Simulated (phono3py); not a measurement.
# Thermal conductivity of MgO

MgO (space group Fm3̄m, No. 225), with a = 4.162 Å. LDA force constants from phono3py with Quantum ESPRESSO, conductivity by phono3py; third-order terms from a 3 × 3 × 3 supercell, between atoms up to 3.8 Å apart, 25 × 25 × 25 phonon wavevectors.

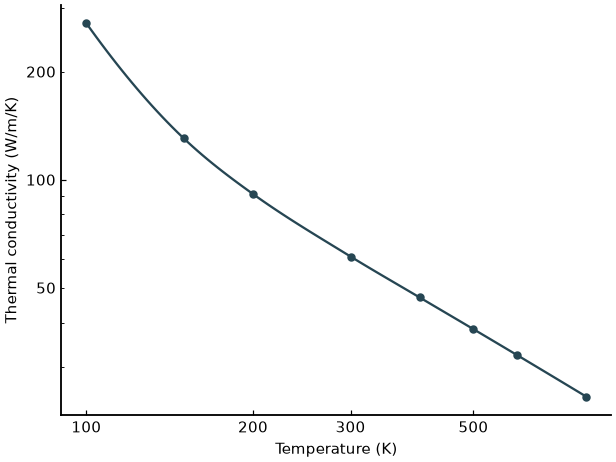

At 300 K the lattice conducts 61 W/m/K. From 300 K up the conductivity falls as T to the power −0.92, near but not exactly 1/T. Three-phonon scattering and scattering by natural isotopes are included in the relaxation-time approximation, which counts normal processes as resistive and so tends to lie low. Four-phonon processes, which would lower the values, aren't included, nor are surfaces and defects, which limit real samples at low temperature.

Values given without a source come from calculations.

Measured cost: 3.3 min on 8 threads of Arm Neoverse N1, shared host (phono3py, three-phonon scattering from given force constants, LDA, MgO, 2 atoms in the unit cell, supercell 3×3×3, third-order supercell 3×3×3, dense mesh 25×25×25). The earlier runs whose files it reads are not counted.

[This study's Quantum ESPRESSO runs used version 7.5.]
